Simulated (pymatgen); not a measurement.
# X-ray and neutron powder patterns of ZnC₂O₄

ZnC₂O₄ in the monoclinic space group P2₁/c; a = 5.384 Å, b = 5.312 Å, c = 6.324 Å and β = 119.6° (computed by DFT). Both patterns were computed from this one structure by kinematic theory, for Cu Kα₁ radiation (1.5406 Å) and neutrons of 1.909 Å (nuclear scattering alone). The axis Q = 4π sin θ/λ doesn’t depend on the wavelength, so lines of the same planes stand at the same place.

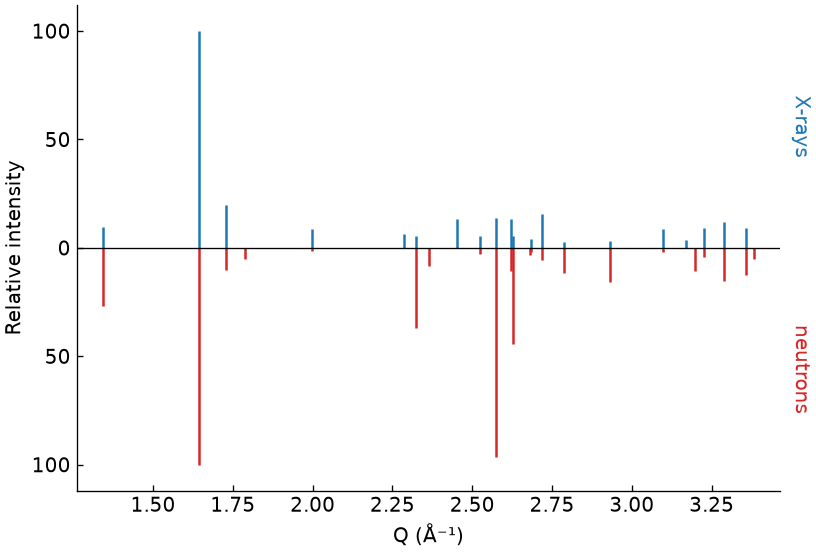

(011), at d = 3.820 Å, is the strongest line with both in the range shown. (012) goes from 14 % with X-rays to 96 % with neutrons. X-rays scatter from electrons, so Zn with 30 of them outweighs C with 6, and the atoms' scattering falls off towards high Q. Neutrons scatter from nuclei, without such a fall-off, and with scattering lengths that have nothing to do with the number of electrons: 5.7 fm for Zn, 5.8 fm for O and 6.6 fm for C. Both patterns are scaled to their strongest line in the range shown; lines under about 1 % are missing. The run says nothing on whether this crystal structure is the stable one.

Run times and hardware (pymatgen, ZnC2O4), all on 1 thread of Intel Xeon Platinum 8488C (Sapphire Rapids), shared host:

| run | wall time |
| --- | --- |
| X-ray powder pattern | 1.7 s |
| neutron powder pattern | 1.5 s |
